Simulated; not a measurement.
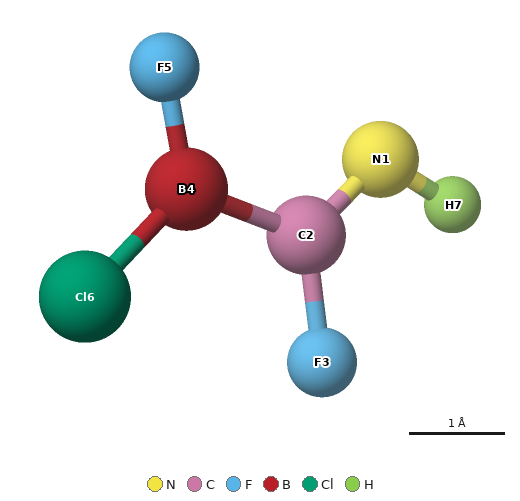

Fig. 1: The starting structure (ball-and-stick view, seen at a tilt; atoms are numbered from 1 in the order of the input). Bond lengths as drawn: B–C 1.58 Å, B–Cl 1.74 Å, B–F 1.31 Å, C–F 1.35 Å, C–N 1.25 Å and H–N 1.02 Å.

## Molecular dynamics of CHBClF₂N

System: CHBClF₂N.
Method: RKS PBE/6-31G*.

The geometry comes from this level: PBE0-D4/def2-TZVP. Figures and captions count atoms from 1; the log counts them from 0 in places.

What the program printed:
```
Functional definition: PBE
  name "PBE"
  cite "Perdew, Burke & Ernzerhof, Phys. Rev. Lett. 77, 3865 (1996) doi:10.1103/PhysRevLett.77.3865"
  parent pbe
  parameter kappa = 0.804
  parameter beta = 0.06672455060314922
  exchange = pbe_x(kappa = kappa, mu = beta*pi^2/3)
  correlation = pbe_c(beta = beta)
1003 factors; their error is unknown
mean field evaluation 1: about -21157.0464 eV, gradient 5.7e1 eV
mean field evaluation 2: about -21131.2737 eV, gradient 1.1e2 eV
mean field evaluation 4: about -21163.1930 eV, gradient 8.4e0 eV
mean field evaluation 8: about -21163.3130 eV, gradient 2.4e-1 eV
mean field evaluation 16: about -21163.2459 eV, gradient 5.7e-4 eV
mean field -21163.24590539 eV, -777.7349420597 hartree, gradient 1.3e-5 eV, S^2 0.000000; 0 other end points of the search recorded, 0 dependent functions left out
the calculation of the forces begins
reference -21163.24592616 eV, -777.7349428231 hartree; 27, 27 occupied and 69, 69 virtual orbitals, 1003 factors
md step     0: t =     0.00 fs  T =   500.0 K  F+E_penalty+E_count = -21163.24590539 eV  E_kin = 0.323150 eV  conserved = -21162.92275539 eV  (28 SCF iters)
these checks for a lower state are left out or cut short: starts, cluster_reference, orbital_swaps, neighbouring_geometries, increment
1003 factors; their error is unknown
mean field -21163.24812031 eV, -777.7350234568 hartree, gradient 1.0e-5 eV, S^2 0.000000; 0 other end points of the search recorded, 0 dependent functions left out
the calculation of the forces begins
reference -21163.24814111 eV, -777.7350242209 hartree; 27, 27 occupied and 69, 69 virtual orbitals, 1003 factors
md step     1: t =     0.50 fs  T =   503.3 K  F+E_penalty+E_count = -21163.24812031 eV  E_kin = 0.325293 eV  conserved = -21162.92282753 eV  (33 SCF iters)
[... from here on the SCF iterations and repeated set-up lines of each step are left out, up to the last step ...]
md step     2: t =     1.00 fs  T =   498.7 K  F+E_penalty+E_count = -21163.24515665 eV  E_kin = 0.322339 eV  conserved = -21162.92281783 eV  (32 SCF iters)
md step     3: t =     1.50 fs  T =   486.5 K  F+E_penalty+E_count = -21163.23715943 eV  E_kin = 0.314421 eV  conserved = -21162.92273809 eV  (32 SCF iters)
md step     4: t =     2.00 fs  T =   468.4 K  F+E_penalty+E_count = -21163.22537273 eV  E_kin = 0.302752 eV  conserved = -21162.92262105 eV  (33 SCF iters)
md step     5: t =     2.50 fs  T =   447.4 K  F+E_penalty+E_count = -21163.21164202 eV  E_kin = 0.289140 eV  conserved = -21162.92250400 eV  (32 SCF iters)
md step     6: t =     3.00 fs  T =   426.2 K  F+E_penalty+E_count = -21163.19783337 eV  E_kin = 0.275422 eV  conserved = -21162.92241548 eV  (32 SCF iters)
md step     7: t =     3.50 fs  T =   406.9 K  F+E_penalty+E_count = -21163.18535934 eV  E_kin = 0.262995 eV  conserved = -21162.92237358 eV  (32 SCF iters)
md step     8: t =     4.00 fs  T =   390.7 K  F+E_penalty+E_count = -21163.17489113 eV  E_kin = 0.252525 eV  conserved = -21162.92238208 eV  (32 SCF iters)
md step     9: t =     4.50 fs  T =   377.4 K  F+E_penalty+E_count = -21163.16629730 eV  E_kin = 0.243891 eV  conserved = -21162.92243143 eV  (33 SCF iters)
md step    10: t =     5.00 fs  T =   365.7 K  F+E_penalty+E_count = -21163.15880628 eV  E_kin = 0.236345 eV  conserved = -21162.92249862 eV  (33 SCF iters)
md step    11: t =     5.50 fs  T =   354.1 K  F+E_penalty+E_count = -21163.15137839 eV  E_kin = 0.228879 eV  conserved = -21162.92255132 eV  (32 SCF iters)
md step    12: t =     6.00 fs  T =   341.5 K  F+E_penalty+E_count = -21163.14322008 eV  E_kin = 0.220733 eV  conserved = -21162.92255646 eV  (32 SCF iters)
md step    13: t =     6.50 fs  T =   327.8 K  F+E_penalty+E_count = -21163.13429307 eV  E_kin = 0.211887 eV  conserved = -21162.92249546 eV  (33 SCF iters)
md step    14: t =     7.00 fs  T =   314.6 K  F+E_penalty+E_count = -21163.12558281 eV  E_kin = 0.203315 eV  conserved = -21162.92237998 eV  (32 SCF iters)
md step    15: t =     7.50 fs  T =   304.5 K  F+E_penalty+E_count = -21163.11889437 eV  E_kin = 0.196776 eV  conserved = -21162.92225651 eV  (33 SCF iters)
md step    16: t =     8.00 fs  T =   300.3 K  F+E_penalty+E_count = -21163.11612824 eV  E_kin = 0.194107 eV  conserved = -21162.92218822 eV  (32 SCF iters)
md step    17: t =     8.50 fs  T =   303.7 K  F+E_penalty+E_count = -21163.11832278 eV  E_kin = 0.196305 eV  conserved = -21162.92221828 eV  (51 SCF iters)
md step    18: t =     9.00 fs  T =   313.9 K  F+E_penalty+E_count = -21163.12500036 eV  E_kin = 0.202896 eV  conserved = -21162.92234233 eV  (33 SCF iters)
md step    19: t =     9.50 fs  T =   328.0 K  F+E_penalty+E_count = -21163.13423390 eV  E_kin = 0.212005 eV  conserved = -21162.92250986 eV  (32 SCF iters)
md step    20: t =    10.00 fs  T =   342.1 K  F+E_penalty+E_count = -21163.14340557 eV  E_kin = 0.221079 eV  conserved = -21162.92265577 eV  (32 SCF iters)
md step    21: t =    10.50 fs  T =   352.5 K  F+E_penalty+E_count = -21163.15019897 eV  E_kin = 0.227847 eV  conserved = -21162.92273502 eV  (33 SCF iters)
md step    22: t =    11.00 fs  T =   357.4 K  F+E_penalty+E_count = -21163.15330585 eV  E_kin = 0.231010 eV  conserved = -21162.92273768 eV  (32 SCF iters)
md step    23: t =    11.50 fs  T =   356.5 K  F+E_penalty+E_count = -21163.15260304 eV  E_kin = 0.230424 eV  conserved = -21162.92268363 eV  (32 SCF iters)
md step    24: t =    12.00 fs  T =   351.0 K  F+E_penalty+E_count = -21163.14887275 eV  E_kin = 0.226837 eV  conserved = -21162.92260512 eV  (33 SCF iters)
md step    25: t =    12.50 fs  T =   342.6 K  F+E_penalty+E_count = -21163.14330683 eV  E_kin = 0.221410 eV  conserved = -21162.92253292 eV  (32 SCF iters)
md step    26: t =    13.00 fs  T =   333.0 K  F+E_penalty+E_count = -21163.13701523 eV  E_kin = 0.215231 eV  conserved = -21162.92248940 eV  (32 SCF iters)
md step    27: t =    13.50 fs  T =   323.3 K  F+E_penalty+E_count = -21163.13066776 eV  E_kin = 0.208959 eV  conserved = -21162.92248468 eV  (32 SCF iters)
md step    28: t =    14.00 fs  T =   313.6 K  F+E_penalty+E_count = -21163.12432434 eV  E_kin = 0.202655 eV  conserved = -21162.92251741 eV  (32 SCF iters)
md step    29: t =    14.50 fs  T =   303.0 K  F+E_penalty+E_count = -21163.11745859 eV  E_kin = 0.195805 eV  conserved = -21162.92257449 eV  (33 SCF iters)
these checks for a lower state are left out or cut short: starts, cluster_reference, orbital_swaps, neighbouring_geometries, increment
1003 factors; their error is unknown
mean field evaluation 256: about -21163.1092 eV, gradient 1.2e-5 eV
mean field -21163.10917039 eV, -777.7299171411 hartree, gradient 1.2e-5 eV, S^2 0.000000; 0 other end points of the search recorded, 0 dependent functions left out
the calculation of the forces begins
reference -21163.10919082 eV, -777.7299178918 hartree; 27, 27 occupied and 69, 69 virtual orbitals, 1003 factors
1003 factors; their error is unknown
mean field -21163.10917039 eV, -777.7299171411 hartree, gradient 1.2e-5 eV, S^2 0.000000; 1 other end points of the search recorded, 0 dependent functions left out
the calculation of the forces begins
reference -21163.10919082 eV, -777.7299178918 hartree; 27, 27 occupied and 69, 69 virtual orbitals, 1003 factors
md step    30: t =    15.00 fs  T =   290.2 K  F+E_penalty+E_count = -21163.10917039 eV  E_kin = 0.187533 eV  conserved = -21162.92263305 eV  (52 SCF iters)
```

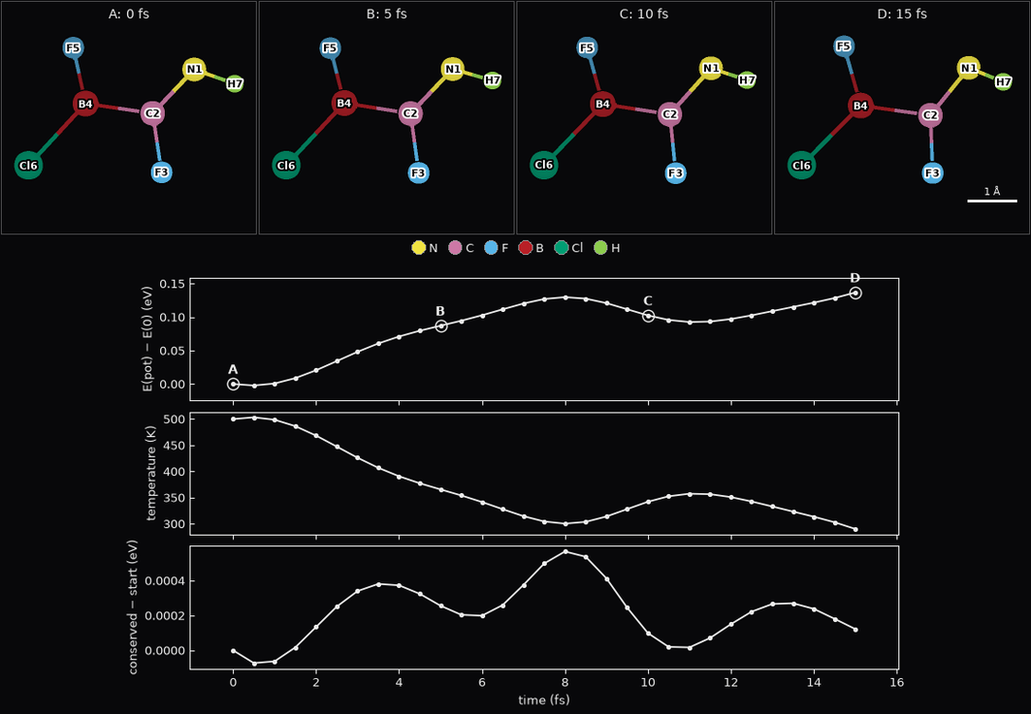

Fig. 2: Frames of the molecular dynamics (ball-and-stick, seen at a tilt) above the curves, on which the letters mark them. The trajectory kept here has 31 frames over 15 fs. The temperature starts at 500 K, ranges from 290 to 503 K and averages 326 K over the second half. The potential energy ends 0.137 eV above its first value. The conserved quantity stays within 0.00064 eV. After an unweighted best fit of the last frame on the first, the root-mean-square displacement is 0.10 Å, and C2 has moved furthest (0.18 Å).

```
Total energy: -21163.10919082 eV, -777.7299178918 hartree
Atom 0 at     0.928977    -1.256841     0.147371 Å, force    -0.588827    -0.907094     0.381831 eV/Å
Atom 1 at    -0.103233    -0.533717     0.014524 Å, force    -0.551932     1.383396     0.819716 eV/Å
Atom 2 at    -1.351549    -0.804362     0.592922 Å, force     0.785582    -0.289677    -0.537242 eV/Å
Atom 3 at     0.019063     1.010724    -0.385369 Å, force     1.311511     0.017213    -0.339310 eV/Å
Atom 4 at     1.241799     1.525731    -0.635388 Å, force    -0.820697    -0.567705     0.083770 eV/Å
Atom 5 at    -1.316249     2.111860    -0.365317 Å, force    -0.520961     0.188688    -0.008639 eV/Å
Atom 6 at     0.642240    -2.103245     0.702766 Å, force     0.385323     0.175179    -0.400125 eV/Å
Dipole moment:    -0.118606    -0.170674     0.085854 e Å
```

Trajectory as extended XYZ (Å, eV, eV/Å), 14 of the 31 frames kept, from step=0 to step=30:
```
7
Properties=species:S:1:pos:R:3:forces:R:3 step=0 time_fs=0.0 energy=-21163.24590 temperature=500.0
N     0.8890   -1.2407    0.1749    1.5620  -0.4741  -0.1820
C    -0.0851   -0.4595    0.1451   -0.6033   0.9573  -0.1577
F    -1.3284   -0.8336    0.5113   -0.8910  -0.1733   0.2346
B     0.0510    1.0452   -0.3262   -0.2075  -0.4673   0.1804
F     1.2237    1.4825   -0.6987    0.7426   0.2992  -0.2422
Cl   -1.3187    2.1106   -0.3551   -0.4525   0.3299  -0.0031
H     0.6295   -2.1725    0.5030   -0.1503  -0.4717   0.1700
7
Properties=species:S:1:pos:R:3:forces:R:3 step=2 time_fs=1.0 energy=-21163.24516 temperature=498.7
N     0.8897   -1.2417    0.1739    1.4299  -0.9119  -0.0251
C    -0.0828   -0.4575    0.1301   -0.8509   0.4579   0.1451
F    -1.3310   -0.8325    0.5180   -0.5854  -0.0251   0.0980
B     0.0558    1.0421   -0.3301   -0.6846  -0.4033   0.2018
F     1.2196    1.4837   -0.6930    1.1635   0.4417  -0.3632
Cl   -1.3180    2.1105   -0.3558   -0.3930   0.2682   0.0075
H     0.6424   -2.1852    0.5272   -0.0794   0.1726  -0.0641
7
Properties=species:S:1:pos:R:3:forces:R:3 step=5 time_fs=2.5 energy=-21163.21164 temperature=447.4
N     0.8925   -1.2445    0.1726    1.0804  -1.1632   0.1426
C    -0.0807   -0.4540    0.1080   -0.9748  -0.4488   0.6189
F    -1.3354   -0.8309    0.5282   -0.1567   0.1763  -0.1118
B     0.0618    1.0368   -0.3356   -1.2962  -0.2456   0.1989
F     1.2146    1.4858   -0.6847    1.7009   0.6242  -0.5073
Cl   -1.3171    2.1104   -0.3569   -0.3104   0.1784   0.0212
H     0.6604   -2.1998    0.5616   -0.0430   0.8787  -0.3624
7
Properties=species:S:1:pos:R:3:forces:R:3 step=7 time_fs=3.5 energy=-21163.18536 temperature=406.9
N     0.8954   -1.2474    0.1717    0.7909  -0.9260   0.1293
C    -0.0803   -0.4520    0.0938   -0.9049  -1.0838   0.9256
F    -1.3385   -0.8298    0.5349    0.0967   0.2851  -0.2453
B     0.0644    1.0330   -0.3391   -1.5809  -0.1011   0.1665
F     1.2123    1.4876   -0.6796    1.9475   0.7047  -0.5657
Cl   -1.3166    2.1104   -0.3577   -0.2663   0.1260   0.0285
H     0.6718   -2.1999    0.5806   -0.0830   0.9952  -0.4389
7
Properties=species:S:1:pos:R:3:forces:R:3 step=9 time_fs=4.5 energy=-21163.16630 temperature=377.4
N     0.8988   -1.2508    0.1710    0.4934  -0.3834  -0.0086
C    -0.0806   -0.4508    0.0804   -0.7509  -1.6731   1.2070
F    -1.3415   -0.8285    0.5415    0.3192   0.3673  -0.3676
B     0.0655    1.0291   -0.3424   -1.7348   0.0678   0.1080
F     1.2110    1.4898   -0.6747    2.0746   0.7386  -0.5874
Cl   -1.3162    2.1105   -0.3584   -0.2343   0.0823   0.0343
H     0.6824   -2.1908    0.5954   -0.1673   0.8005  -0.3857
7
Properties=species:S:1:pos:R:3:forces:R:3 step=12 time_fs=6.0 energy=-21163.14322 temperature=341.5
N     0.9045   -1.2563    0.1698    0.1074   0.8000  -0.4223
C    -0.0821   -0.4518    0.0621   -0.4610  -2.3396   1.5492
F    -1.3457   -0.8262    0.5510    0.5927   0.4354  -0.5216
B     0.0644    1.0235   -0.3472   -1.6989   0.3364  -0.0201
F     1.2111    1.4937   -0.6679    2.0199   0.6909  -0.5506
Cl   -1.3157    2.1106   -0.3594   -0.2117   0.0359   0.0400
H     0.6949   -2.1642    0.6115   -0.3484   0.0408  -0.0745
7
Properties=species:S:1:pos:R:3:forces:R:3 step=14 time_fs=7.0 energy=-21163.12558 temperature=314.6
N     0.9084   -1.2594    0.1687   -0.0881   1.5491  -0.7327
C    -0.0836   -0.4546    0.0514   -0.2935  -2.5650   1.7058
F    -1.3481   -0.8244    0.5570    0.7349   0.4428  -0.6010
B     0.0618    1.0200   -0.3505   -1.5091   0.4965  -0.1199
F     1.2124    1.4968   -0.6637    1.8309   0.5972  -0.4874
Cl   -1.3155    2.1107   -0.3601   -0.2139   0.0187   0.0418
H     0.6993   -2.1449    0.6209   -0.4612  -0.5393   0.1934
7
Properties=species:S:1:pos:R:3:forces:R:3 step=16 time_fs=8.0 energy=-21163.11613 temperature=300.3
N     0.9122   -1.2615    0.1671   -0.2575   1.9307  -0.9071
C    -0.0853   -0.4596    0.0421   -0.1863  -2.5781   1.7952
F    -1.3502   -0.8224    0.5627    0.8450   0.4207  -0.6599
B     0.0578    1.0170   -0.3538   -1.2137   0.6158  -0.2179
F     1.2146    1.5001   -0.6597    1.5461   0.4648  -0.4037
Cl   -1.3153    2.1108   -0.3608   -0.2295   0.0129   0.0419
H     0.6994   -2.1307    0.6320   -0.5041  -0.8667   0.3516
7
Properties=species:S:1:pos:R:3:forces:R:3 step=18 time_fs=9.0 energy=-21163.12500 temperature=313.9
N     0.9159   -1.2622    0.1649   -0.4302   1.7637  -0.8288
C    -0.0872   -0.4666    0.0342   -0.1545  -2.3736   1.8146
F    -1.3518   -0.8201    0.5681    0.9230   0.3712  -0.6980
B     0.0527    1.0146   -0.3573   -0.8446   0.6775  -0.3033
F     1.2176    1.5037   -0.6560    1.1960   0.3070  -0.3097
Cl   -1.3152    2.1109   -0.3615   -0.2572   0.0182   0.0399
H     0.6947   -2.1244    0.6464   -0.4325  -0.7640   0.2853
7
Properties=species:S:1:pos:R:3:forces:R:3 step=21 time_fs=10.5 energy=-21163.15020 temperature=352.5
N     0.9209   -1.2612    0.1606   -0.6740   0.7652  -0.3266
C    -0.0903   -0.4806    0.0251   -0.2325  -1.7090   1.7190
F    -1.3534   -0.8164    0.5755    0.9820   0.2523  -0.7170
B     0.0438    1.0120   -0.3631   -0.2249   0.6485  -0.3915
F     1.2232    1.5094   -0.6507    0.6167   0.0521  -0.1697
Cl   -1.3151    2.1111   -0.3625   -0.3171   0.0452   0.0334
H     0.6805   -2.1271    0.6721   -0.1502  -0.0542  -0.1475
7
Properties=species:S:1:pos:R:3:forces:R:3 step=23 time_fs=11.5 energy=-21163.15260 temperature=356.5
N     0.9236   -1.2598    0.1573   -0.7736   0.0130   0.0554
C    -0.0926   -0.4917    0.0207   -0.3342  -1.0892   1.5828
F    -1.3538   -0.8138    0.5799    0.9849   0.1487  -0.7057
B     0.0375    1.0111   -0.3674    0.1889   0.5560  -0.4192
F     1.2274    1.5132   -0.6473    0.2337  -0.1138  -0.0871
Cl   -1.3152    2.1112   -0.3631   -0.3652   0.0734   0.0267
H     0.6688   -2.1306    0.6881    0.0655   0.4119  -0.4529
7
Properties=species:S:1:pos:R:3:forces:R:3 step=25 time_fs=12.5 energy=-21163.14331 temperature=342.6
N     0.9258   -1.2583    0.1542   -0.7989  -0.5715   0.3405
C    -0.0952   -0.5037    0.0177   -0.4409  -0.3876   1.3999
F    -1.3538   -0.8111    0.5841    0.9600   0.0310  -0.6765
B     0.0314    1.0106   -0.3721    0.5752   0.4210  -0.4223
F     1.2317    1.5170   -0.6439   -0.1229  -0.2670  -0.0181
Cl   -1.3153    2.1113   -0.3637   -0.4155   0.1067   0.0183
H     0.6578   -2.1304    0.6999    0.2430   0.6674  -0.6417
7
Properties=species:S:1:pos:R:3:forces:R:3 step=28 time_fs=14.0 energy=-21163.12432 temperature=313.6
N     0.9281   -1.2570    0.1498   -0.7101  -0.9741   0.4862
C    -0.0997   -0.5220    0.0151   -0.5484   0.7033   1.0639
F    -1.3528   -0.8070    0.5896    0.8734  -0.1607  -0.6027
B     0.0233    1.0105   -0.3798    1.0641   0.1790  -0.3862
F     1.2380    1.5224   -0.6388   -0.5797  -0.4630   0.0554
Cl   -1.3158    2.1116   -0.3647   -0.4853   0.1588   0.0031
H     0.6458   -2.1182    0.7061    0.3858   0.5567  -0.6196
7
Properties=species:S:1:pos:R:3:forces:R:3 step=30 time_fs=15.0 energy=-21163.10917 temperature=290.2
N     0.9290   -1.2568    0.1474   -0.5888  -0.9071   0.3818
C    -0.1032   -0.5337    0.0145   -0.5519   1.3834   0.8197
F    -1.3515   -0.8044    0.5929    0.7856  -0.2897  -0.5372
B     0.0191    1.0107   -0.3854    1.3115   0.0172  -0.3393
F     1.2418    1.5257   -0.6354   -0.8207  -0.5677   0.0838
Cl   -1.3162    2.1119   -0.3653   -0.5210   0.1887  -0.0086
H     0.6422   -2.1032    0.7028    0.3853   0.1752  -0.4001
```

This output came from the following input.

Input file:
```yaml
crystal:
  periodic: [false, false, false]
  atoms:
    - {symbol: N, position_ang: [0.889016, -1.240689, 0.174868]}
    - {symbol: C, position_ang: [-0.085078, -0.459491, 0.145105]}
    - {symbol: F, position_ang: [-1.328382, -0.833554, 0.511334]}
    - {symbol: B, position_ang: [0.051034, 1.045163, -0.326206]}
    - {symbol: F, position_ang: [1.223692, 1.482543, -0.698738]}
    - {symbol: Cl, position_ang: [-1.318710, 2.110586, -0.355111]}
    - {symbol: H, position_ang: [0.629527, -2.172459, 0.503047]}
basis:
  gaussian: {orbitals: "6-31G*"}
hamiltonian: {xc: {name: PBE}}
md: {timestep: 0.5 fs, n_steps: 30, ensemble: nvt_nose_hoover, temperature: 500, initial_velocities: maxwell_boltzmann, seed: 505}
```

Launch command:
```bash
dft run in.yaml --threads 4 --pin off --events-out ev --progress --plain --max-ram 10444MiB
```

Results in brief:

```csv
quantity,value
outcome,finished
mean temperature over the second half,326 K
trajectory,"30 steps, 15 fs"
ensemble,nvt_nose_hoover
temperature in the input,500 K
time step,0.5 fs
potential energy (last step),−21163.1092 eV
SCF solution under orbital rotations (last step),stable
largest force (length of the vector) (last step),1.700 eV/Å
dipole moment (last step),1.08 D
hardware,"4 threads of AMD EPYC, 15 GiB of memory available, shared host"
wall time,11 s (CPU time 38 s)
peak memory,0.39 GiB
```

So short a trajectory is not equilibrated. The temperature stays far from the 500 K of the thermostat over the second half: the run isn't equilibrated.
